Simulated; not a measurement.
**Run report: NbRh, elastic-constant calculation (part 1 of 2)**

The run: elastic-constant calculation of NbRh (2 atoms in the cell). Method and program: DFT, r2SCAN, all-electron LAPW, scalar-relativistic; elastic constants from stresses of strained cells, no spin polarisation.

The structure derives from an entry of the Crystallography Open Database. Figures and captions count atoms from 1; the log counts them from 0 in places.

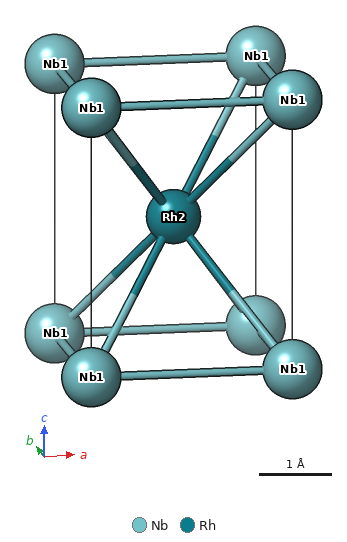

**Figure 1.** The structure as given in the input (ball-and-stick view of the cell of the calculation, seen slightly off an axis; atoms are numbered from 1 in the order of the input).

### Input file
```yaml
crystal:
  lattice:
    - [2.84993696317, 0.0, 0.0]
    - [0.0, 2.84993696317, 0.0]
    - [0.0, 0.0, 3.85053279538]
  atoms:
    - { symbol: Nb, position: [0.0, 0.0, 0.0] }
    - { symbol: Rh, position: [0.5, 0.5, 0.5] }
kpoints:
  mp_grid: { grid: [14, 14, 12] }
scf:
  occupations: { method: fermi_dirac, width: 0.1 }
hamiltonian:
  xc: r2scan
  pseudopotentials: { kind: all_electron, lapw: { basis_error: 0.001 } }
elastic:
  mode: relaxed_ion
  stencil: two_point
  amplitude: 0.005
```

Run on 1 thread of Intel Xeon (Granite Rapids), 64 GiB of memory available, shared host.

Launch command:
```bash
dft run input.yaml --threads 1 --pin off --max-ram 2560MiB --backend cpu --events-out ev --progress --plain --runs-dir out
```

### What the program printed
```
LAPW: plane waves up to 8.268 Å⁻¹, error target 1.0e-3 eV per atom; small_component_spin mean_spin; Nb in spheres of 1.321 Å, 29 of its electrons in bands, Dirac shells []; Rh in spheres of 1.382 Å, 27 of its electrons in bands, Dirac shells [] (how accurate: hamiltonian.pseudopotentials.lapw.basis_error, Limitations)
Engine: dft, x86_64-unknown-linux-gnu
Pseudopotentials: kind: all_electron
Pseudopotential: Nb, LAPW, valence charge 29, lapw/all_electron/scalar/gaussian/Nb, Koelling and Harmon's equation, gaussian nucleus
Pseudopotential: Rh, LAPW, valence charge 27, lapw/all_electron/scalar/gaussian/Rh, Koelling and Harmon's equation, gaussian nucleus
Functional definition: r2SCAN
  parameter k0 = 0.174
  parameter k1 = 0.065
  parameter a1 = 4.9479
  exchange = r2scan_x(k0 = k0, k1 = k1, a1 = a1)
  correlation = r2scan_c
Crystal: 2 atoms, lattice volume = 31.275 Å³
Basis set: ecut = 260.42588636371715 eV, 311 PW (Γ), exchange–correlation at level 3
Bands: 34, of which v1, the nominal top of the filled ones, is band 28 counted from 1 (27 counted from 0)
Symmetry: 16 space group operations
Space group: P4/mmm (ITA 123), of the structure as read, at distance tolerance 3.2e-5 Å
k-points: 252 of 2352
Non-local potential: Nb, projectors of the file, none
Non-local potential: Rh, projectors of the file, none
Initial density: superposition of atomic densities (chi_scale 0.1, normalization cell, long waves kept (reshape's long-wave potential 0.00 eV rms))
Initial wavefunctions: plane waves of lowest kinetic energy (no species holds an atomic orbital)
Functional: x = r2scan, c = r2scan; τ floored in thin density (d = 2e-4 eV/Å³)
iter 1 solved again at ethr=1.96e-3 eV; its pass at ethr=1.00e-1 eV (dr2=1.10e0 eV) is discarded
SCF iter   1: F=—  HF=-234169.125840 eV  |F-HF|=—  |Δ(HF+E_count)|=         —  Δρ=5.27e-2  dr2=1.10e0  dr2_τ=5.49e-1  ethr=1.96e-3  ⟨swp⟩=2.0  Hψ=53193  notcnv=0
preconditioner: auto → Kerker (q_TF=auto, 3.006 Å⁻¹)  [metal: Δε(μ)=0.018 eV  Ē_g=8.019 eV  σ=0.100 eV  W_gap=0.04  n_scr=14 (ndim 8)  ℏωp=24.8 eV  f_vac=0.000  D(μ)=1.56/eV (n_scr^D=14)]
SCF iter   2: F=—  HF=-234168.397174 eV  |F-HF|=—  |Δ(HF+E_count)|=   7.29e-1  Δρ=3.34e-2  dr2=6.39e-1  dr2_τ=7.01e-1  ethr=1.96e-3  ⟨swp⟩=2.0  Hψ=25460  notcnv=0
SCF iter   3: F=—  HF=-234168.489867 eV  |F-HF|=—  |Δ(HF+E_count)|=   9.27e-2  Δρ=2.26e-2  dr2=2.37e-1  dr2_τ=1.56e0  ethr=1.14e-3  ⟨swp⟩=2.0  Hψ=24197  notcnv=0
SCF iter   4: F=—  HF=-234168.361929 eV  |F-HF|=—  |Δ(HF+E_count)|=   1.28e-1  Δρ=1.66e-2  dr2=1.52e-1  dr2_τ=5.76e-2  ethr=4.23e-4  ⟨swp⟩=2.0  Hψ=24094  notcnv=0
iter 5 solved again at ethr=1.55e-5 eV; its pass at ethr=2.72e-4 eV (dr2=8.69e-3 eV) is discarded
SCF iter   5: F=—  HF=-234168.382816 eV  |F-HF|=—  |Δ(HF+E_count)|=         —  Δρ=4.23e-3  dr2=8.67e-3  dr2_τ=4.41e-3  ethr=1.55e-5  ⟨swp⟩=2.0  Hψ=41865  notcnv=0
the basis was enlarged: its passes take 4.8 MiB over the memory plan, 1 of 1 planned eigensolver slots
SCF iter   6: F=—  HF=-234168.386429 eV  |F-HF|=—  |Δ(HF+E_count)|=   3.61e-3  Δρ=1.43e-3  dr2=1.13e-3  dr2_τ=1.30e-3  ethr=1.55e-5  ⟨swp⟩=2.0  Hψ=25364  notcnv=0
SCF iter   7: F=—  HF=-234168.386468 eV  |F-HF|=—  |Δ(HF+E_count)|=   3.82e-5  Δρ=4.70e-4  dr2=1.28e-4  dr2_τ=2.68e-5  ethr=2.02e-6  ⟨swp⟩=2.0  Hψ=25362  notcnv=0
SCF iter   8: F=—  HF=-234168.386468 eV  |F-HF|=—  |Δ(HF+E_count)|=   7.42e-9  Δρ=1.95e-4  dr2=2.96e-5  dr2_τ=8.53e-5  ethr=2.29e-7  ⟨swp⟩=2.0  Hψ=25362  notcnv=0
SCF iter   9: F=—  HF=-234168.386457 eV  |F-HF|=—  |Δ(HF+E_count)|=   1.05e-5  Δρ=4.66e-5  dr2=8.69e-7  dr2_τ=1.21e-6  ethr=5.28e-8  ⟨swp⟩=2.0  Hψ=25362  notcnv=0
SCF iter  10: F=—  HF=-234168.386457 eV  |F-HF|=—  |Δ(HF+E_count)|=   4.02e-8  Δρ=1.60e-5  dr2=1.02e-7  dr2_τ=3.85e-7  ethr=1.55e-9  ⟨swp⟩=2.6  Hψ=25580  notcnv=0
SCF iter  11: F=—  HF=-234168.386457 eV  |F-HF|=—  |Δ(HF+E_count)|=   1.99e-8  Δρ=4.49e-6  dr2=1.29e-8  dr2_τ=4.10e-8  ethr=1.82e-10  ⟨swp⟩=2.2  Hψ=25403  notcnv=0
SCF iter  12: F=—  HF=-234168.386457 eV  |F-HF|=—  |Δ(HF+E_count)|=  3.20e-10  Δρ=1.71e-6  dr2=9.76e-10  dr2_τ=1.59e-9  ethr=2.30e-11  ⟨swp⟩=2.0  Hψ=25367  notcnv=0
SCF iter  13: F=—  HF=-234168.386457 eV  |F-HF|=—  |Δ(HF+E_count)|=  6.40e-10  Δρ=8.64e-7  dr2=4.67e-10  dr2_τ=8.99e-10  ethr=7.40e-12 (applied; sched 1.74e-12)  ⟨swp⟩=2.0  Hψ=25362  notcnv=0
SCF iter  14: F=—  HF=-234168.386457 eV  |F-HF|=—  |Δ(HF+E_count)|=  5.82e-10  Δρ=2.51e-7  dr2=2.65e-11  dr2_τ=3.27e-11  ethr=7.40e-12 (applied; sched 1.00e-12)  ⟨swp⟩=2.0  Hψ=25362  notcnv=0
SCF iter  15: F=—  HF=-234168.386457 eV  |F-HF|=—  |Δ(HF+E_count)|=  1.16e-10  Δρ=7.21e-8  dr2=1.90e-12  dr2_τ=9.81e-12  ethr=7.40e-12 (applied; sched 1.00e-12)  ⟨swp⟩=2.0  Hψ=25362  notcnv=0
SCF iter  16: F=—  HF=-234168.386457 eV  |F-HF|=—  |Δ(HF+E_count)|=  2.91e-11  Δρ=2.47e-8  dr2=1.66e-13  dr2_τ=4.03e-13  ethr=7.40e-12 (applied; sched 1.00e-12)  ⟨swp⟩=2.0  Hψ=25362  notcnv=0
SCF iter  17: F=—  HF=-234168.386457 eV  |F-HF|=—  |Δ(HF+E_count)|=    0.00e0  Δρ=2.22e-8  dr2=1.96e-13  dr2_τ=8.70e-13  ethr=7.40e-12 (applied; sched 1.00e-12)  ⟨swp⟩=2.0  Hψ=25362  notcnv=0  recentre
SCF iter  18: F=-234168.386457 eV  HF=-234168.386457 eV  |F-HF|=2.91e-10  |Δ(HF+E_count)|=  2.91e-11  Δρ=1.42e-8  dr2=6.66e-15  dr2_τ=2.00e-14  ethr=7.40e-12 (applied; sched 1.00e-12)  ⟨swp⟩=2.0  Hψ=25362  notcnv=0
SCF 1 converged in 18 iterations: F = -234168.386457 eV  dr2 = 6.66e-15
Initial density: handed on by an earlier stage of this run
Initial wavefunctions: those handed on with the density
iter 1 solved again at ethr=1.00e-12 eV; its pass at ethr=1.00e-1 eV (dr2=2.28e-10 eV) is discarded
SCF iter   1: F=—  HF=-234168.386462 eV  |F-HF|=—  |Δ(HF+E_count)|=         —  Δρ=1.82e-6  dr2=4.05e-10  dr2_τ=7.41e-11  ethr=8.56e-12 (applied; sched 1.00e-12)  ⟨swp⟩=4.5  Hψ=46429  notcnv=0
preconditioner: auto → Kerker (q_TF=auto, 3.006 Å⁻¹)  [metal: Δε(μ)=0.010 eV  Ē_g=7.648 eV  σ=0.100 eV  W_gap=0.02  n_scr=14 (ndim 8)  ℏωp=24.8 eV  f_vac=0.000  D(μ)=1.68/eV (n_scr^D=18)]
SCF iter   2: F=—  HF=-234168.386457 eV  |F-HF|=—  |Δ(HF+E_count)|=   4.89e-6  Δρ=7.58e-7  dr2=8.46e-11  dr2_τ=4.30e-10  ethr=9.43e-12 (applied; sched 1.00e-12)  ⟨swp⟩=4.0  Hψ=31419  notcnv=0
SCF iter   3: F=—  HF=-234168.386457 eV  |F-HF|=—  |Δ(HF+E_count)|=  2.04e-10  Δρ=5.45e-7  dr2=4.72e-11  dr2_τ=4.83e-11  ethr=7.40e-12 (applied; sched 1.00e-12)  ⟨swp⟩=2.0  Hψ=25362  notcnv=0
SCF iter   4: F=—  HF=-234168.386457 eV  |F-HF|=—  |Δ(HF+E_count)|=  8.73e-11  Δρ=4.30e-7  dr2=1.55e-11  dr2_τ=1.09e-11  ethr=7.40e-12 (applied; sched 1.00e-12)  ⟨swp⟩=2.0  Hψ=25362  notcnv=0
SCF iter   5: F=—  HF=-234168.386457 eV  |F-HF|=—  |Δ(HF+E_count)|=  2.91e-11  Δρ=2.50e-7  dr2=6.72e-12  dr2_τ=3.00e-12  ethr=7.40e-12 (applied; sched 1.00e-12)  ⟨swp⟩=2.0  Hψ=25362  notcnv=0
SCF iter   6: F=—  HF=-234168.386457 eV  |F-HF|=—  |Δ(HF+E_count)|=  2.62e-10  Δρ=1.88e-7  dr2=4.32e-12  dr2_τ=1.12e-12  ethr=7.40e-12 (applied; sched 1.00e-12)  ⟨swp⟩=2.0  Hψ=25362  notcnv=0
SCF iter   7: F=—  HF=-234168.386457 eV  |F-HF|=—  |Δ(HF+E_count)|=  5.82e-11  Δρ=1.64e-7  dr2=3.33e-12  dr2_τ=7.51e-13  ethr=7.40e-12 (applied; sched 1.00e-12)  ⟨swp⟩=2.0  Hψ=25362  notcnv=0
SCF iter   8: F=—  HF=-234168.386457 eV  |F-HF|=—  |Δ(HF+E_count)|=    0.00e0  Δρ=1.42e-7  dr2=2.51e-12  dr2_τ=5.82e-13  ethr=7.40e-12 (applied; sched 1.00e-12)  ⟨swp⟩=2.0  Hψ=25362  notcnv=0
SCF iter   9: F=—  HF=-234168.386457 eV  |F-HF|=—  |Δ(HF+E_count)|=    0.00e0  Δρ=1.06e-7  dr2=1.39e-12  dr2_τ=3.68e-13  ethr=7.40e-12 (applied; sched 1.00e-12)  ⟨swp⟩=2.0  Hψ=25362  notcnv=0
SCF iter  10: F=-234168.386457 eV  HF=-234168.386457 eV  |F-HF|=2.04e-10  |Δ(HF+E_count)|=  5.82e-11  Δρ=3.05e-9  dr2=1.31e-15  dr2_τ=1.79e-14  ethr=7.40e-12 (applied; sched 1.00e-12)  ⟨swp⟩=2.0  Hψ=25362  notcnv=0
SCF 2 converged in 10 iterations: F = -234168.386457 eV  dr2 = 1.31e-15
Crystal: 2 atoms, lattice volume = 31.118 Å³
Basis set: ecut = 261.2976058274933 eV, 311 PW (Γ), exchange–correlation at level 3
Symmetry: 8 space group operations
k-points: 448 of 2352
Initial wavefunctions: plane waves of lowest kinetic energy (no species holds an atomic orbital; no wavefunctions were taken with the density)
iter 1 solved again at ethr=9.60e-7 eV; its pass at ethr=1.00e-1 eV (dr2=5.38e-4 eV) is discarded
SCF iter   1: F=—  HF=-234168.385636 eV  |F-HF|=—  |Δ(HF+E_count)|=         —  Δρ=9.77e-4  dr2=5.44e-4  dr2_τ=2.99e-4  ethr=9.60e-7  ⟨swp⟩=4.4  Hψ=114143  notcnv=0
preconditioner: auto → Kerker (q_TF=auto, 3.009 Å⁻¹)  [metal: Δε(μ)=0.001 eV  Ē_g=7.684 eV  σ=0.100 eV  W_gap=0.00  n_scr=14 (ndim 8)  ℏωp=24.9 eV  f_vac=0.000  D(μ)=1.68/eV (n_scr^D=14)]
SCF iter   2: F=—  HF=-234168.385615 eV  |F-HF|=—  |Δ(HF+E_count)|=   2.09e-5  Δρ=6.94e-4  dr2=2.51e-4  dr2_τ=1.12e-3  ethr=9.60e-7  ⟨swp⟩=2.0  Hψ=45101  notcnv=0
SCF iter   3: F=—  HF=-234168.385516 eV  |F-HF|=—  |Δ(HF+E_count)|=   9.95e-5  Δρ=4.38e-4  dr2=9.04e-5  dr2_τ=8.45e-6  ethr=4.49e-7  ⟨swp⟩=2.0  Hψ=45101  notcnv=0
SCF iter   4: F=—  HF=-234168.385499 eV  |F-HF|=—  |Δ(HF+E_count)|=   1.71e-5  Δρ=1.98e-4  dr2=1.48e-5  dr2_τ=2.45e-6  ethr=1.61e-7  ⟨swp⟩=2.0  Hψ=45101  notcnv=0
SCF iter   5: F=—  HF=-234168.385500 eV  |F-HF|=—  |Δ(HF+E_count)|=   8.20e-7  Δρ=6.08e-5  dr2=1.68e-6  dr2_τ=1.71e-6  ethr=2.64e-8  ⟨swp⟩=2.0  Hψ=45104  notcnv=0
SCF iter   6: F=—  HF=-234168.385500 eV  |F-HF|=—  |Δ(HF+E_count)|=   4.45e-7  Δρ=1.78e-5  dr2=2.07e-7  dr2_τ=2.58e-7  ethr=2.99e-9  ⟨swp⟩=2.0  Hψ=45107  notcnv=0
iter 7 solved again at ethr=3.12e-11 eV; its pass at ethr=3.69e-10 eV (dr2=1.74e-8 eV) is discarded
SCF iter   7: F=—  HF=-234168.385500 eV  |F-HF|=—  |Δ(HF+E_count)|=   2.63e-8  Δρ=5.63e-6  dr2=1.74e-8  dr2_τ=1.40e-9  ethr=3.12e-11  ⟨swp⟩=2.0  Hψ=76314  notcnv=0
SCF iter   8: F=—  HF=-234168.385500 eV  |F-HF|=—  |Δ(HF+E_count)|=   1.95e-9  Δρ=1.58e-6  dr2=1.66e-9  dr2_τ=1.71e-9  ethr=3.11e-11  ⟨swp⟩=2.5  Hψ=45359  notcnv=0
SCF iter   9: F=—  HF=-234168.385500 eV  |F-HF|=—  |Δ(HF+E_count)|=  2.91e-10  Δρ=5.15e-7  dr2=8.76e-11  dr2_τ=7.25e-10  ethr=7.40e-12 (applied; sched 2.96e-12)  ⟨swp⟩=2.0  Hψ=45106  notcnv=0
SCF iter  10: F=—  HF=-234168.385500 eV  |F-HF|=—  |Δ(HF+E_count)|=  2.91e-11  Δρ=2.43e-7  dr2=3.91e-11  dr2_τ=1.68e-10  ethr=7.40e-12 (applied; sched 1.00e-12)  ⟨swp⟩=2.0  Hψ=45101  notcnv=0
SCF iter  11: F=—  HF=-234168.385500 eV  |F-HF|=—  |Δ(HF+E_count)|=  5.53e-10  Δρ=7.11e-8  dr2=1.98e-12  dr2_τ=4.53e-12  ethr=7.40e-12 (applied; sched 1.00e-12)  ⟨swp⟩=2.0  Hψ=45101  notcnv=0
SCF iter  12: F=—  HF=-234168.385500 eV  |F-HF|=—  |Δ(HF+E_count)|=  4.07e-10  Δρ=2.99e-8  dr2=3.93e-13  dr2_τ=3.62e-12  ethr=7.40e-12 (applied; sched 1.00e-12)  ⟨swp⟩=2.0  Hψ=45101  notcnv=0
SCF iter  13: F=—  HF=-234168.385500 eV  |F-HF|=—  |Δ(HF+E_count)|=  1.75e-10  Δρ=1.69e-8  dr2=4.12e-14  dr2_τ=1.18e-13  ethr=7.40e-12 (applied; sched 1.00e-12)  ⟨swp⟩=2.0  Hψ=45101  notcnv=0
SCF iter  14: F=-234168.385500 eV  HF=-234168.385500 eV  |F-HF|=1.16e-10  |Δ(HF+E_count)|=  1.46e-10  Δρ=1.54e-8  dr2=1.44e-14  dr2_τ=2.15e-14  ethr=7.40e-12 (applied; sched 1.00e-12)  ⟨swp⟩=2.0  Hψ=45101  notcnv=0
SCF 3 converged in 14 iterations: F = -234168.385500 eV  dr2 = 1.44e-14
Crystal: 2 atoms, lattice volume = 31.431 Å³
Basis set: ecut = 259.5614010997036 eV, 311 PW (Γ), exchange–correlation at level 3
iter 1 solved again at ethr=9.68e-7 eV; its pass at ethr=1.00e-1 eV (dr2=5.42e-4 eV) is discarded
SCF iter   1: F=—  HF=-234168.385722 eV  |F-HF|=—  |Δ(HF+E_count)|=         —  Δρ=9.62e-4  dr2=5.28e-4  dr2_τ=2.83e-4  ethr=9.68e-7  ⟨swp⟩=4.4  Hψ=113841  notcnv=0
preconditioner: auto → Kerker (q_TF=auto, 3.004 Å⁻¹)  [metal: Δε(μ)=0.011 eV  Ē_g=7.613 eV  σ=0.100 eV  W_gap=0.03  n_scr=14 (ndim 8)  ℏωp=24.8 eV  f_vac=0.000  D(μ)=1.69/eV (n_scr^D=18)]
SCF iter   2: F=—  HF=-234168.385709 eV  |F-HF|=—  |Δ(HF+E_count)|=   1.34e-5  Δρ=7.02e-4  dr2=2.65e-4  dr2_τ=1.14e-3  ethr=9.43e-7  ⟨swp⟩=2.0  Hψ=45106  notcnv=0
SCF iter   3: F=—  HF=-234168.385604 eV  |F-HF|=—  |Δ(HF+E_count)|=   1.05e-4  Δρ=4.24e-4  dr2=8.21e-5  dr2_τ=3.90e-6  ethr=4.74e-7  ⟨swp⟩=2.0  Hψ=45104  notcnv=0
SCF iter   4: F=—  HF=-234168.385588 eV  |F-HF|=—  |Δ(HF+E_count)|=   1.56e-5  Δρ=1.91e-4  dr2=1.36e-5  dr2_τ=2.90e-6  ethr=1.47e-7  ⟨swp⟩=2.0  Hψ=45106  notcnv=0
SCF iter   5: F=—  HF=-234168.385589 eV  |F-HF|=—  |Δ(HF+E_count)|=   1.06e-6  Δρ=5.74e-5  dr2=1.54e-6  dr2_τ=1.44e-6  ethr=2.43e-8  ⟨swp⟩=2.0  Hψ=45110  notcnv=0
SCF iter   6: F=—  HF=-234168.385590 eV  |F-HF|=—  |Δ(HF+E_count)|=   4.33e-7  Δρ=1.73e-5  dr2=1.96e-7  dr2_τ=2.67e-7  ethr=2.75e-9  ⟨swp⟩=2.0  Hψ=45113  notcnv=0
iter 7 solved again at ethr=3.17e-11 eV; its pass at ethr=3.49e-10 eV (dr2=1.78e-8 eV) is discarded
SCF iter   7: F=—  HF=-234168.385590 eV  |F-HF|=—  |Δ(HF+E_count)|=   2.60e-8  Δρ=5.60e-6  dr2=1.77e-8  dr2_τ=2.39e-9  ethr=3.17e-11  ⟨swp⟩=2.0  Hψ=76322  notcnv=0
SCF iter   8: F=—  HF=-234168.385590 eV  |F-HF|=—  |Δ(HF+E_count)|=   1.11e-9  Δρ=1.57e-6  dr2=1.62e-9  dr2_τ=1.69e-9  ethr=3.17e-11  ⟨swp⟩=2.4  Hψ=45290  notcnv=0
SCF iter   9: F=—  HF=-234168.385590 eV  |F-HF|=—  |Δ(HF+E_count)|=   1.14e-9  Δρ=5.06e-7  dr2=7.99e-11  dr2_τ=6.53e-10  ethr=7.48e-12 (applied; sched 2.90e-12)  ⟨swp⟩=2.0  Hψ=45118  notcnv=0
SCF iter  10: F=—  HF=-234168.385590 eV  |F-HF|=—  |Δ(HF+E_count)|=  4.66e-10  Δρ=2.75e-7  dr2=5.20e-11  dr2_τ=1.72e-10  ethr=7.41e-12 (applied; sched 1.00e-12)  ⟨swp⟩=2.0  Hψ=45105  notcnv=0
SCF iter  11: F=—  HF=-234168.385590 eV  |F-HF|=—  |Δ(HF+E_count)|=  2.04e-10  Δρ=7.54e-8  dr2=1.90e-12  dr2_τ=4.62e-12  ethr=7.41e-12 (applied; sched 1.00e-12)  ⟨swp⟩=2.0  Hψ=45105  notcnv=0
SCF iter  12: F=—  HF=-234168.385590 eV  |F-HF|=—  |Δ(HF+E_count)|=  1.75e-10  Δρ=3.71e-8  dr2=7.01e-13  dr2_τ=4.84e-12  ethr=7.41e-12 (applied; sched 1.00e-12)  ⟨swp⟩=2.0  Hψ=45105  notcnv=0
SCF iter  13: F=-234168.385590 eV  HF=-234168.385590 eV  |F-HF|=5.82e-11  |Δ(HF+E_count)|=  1.75e-10  Δρ=1.68e-8  dr2=4.38e-14  dr2_τ=9.36e-14  ethr=7.41e-12 (applied; sched 1.00e-12)  ⟨swp⟩=2.0  Hψ=45105  notcnv=0
SCF 4 converged in 13 iterations: F = -234168.385590 eV  dr2 = 4.38e-14
iter 1 solved again at ethr=5.64e-8 eV; its pass at ethr=1.00e-1 eV (dr2=3.16e-5 eV) is discarded
```

Cost: the r2SCAN elastic-constant run behind this (2 atoms in its input) needed 12 min (wall time) on one thread of Intel Xeon 6975P-C (Granite Rapids). The machine was shared, and the program was a development build.
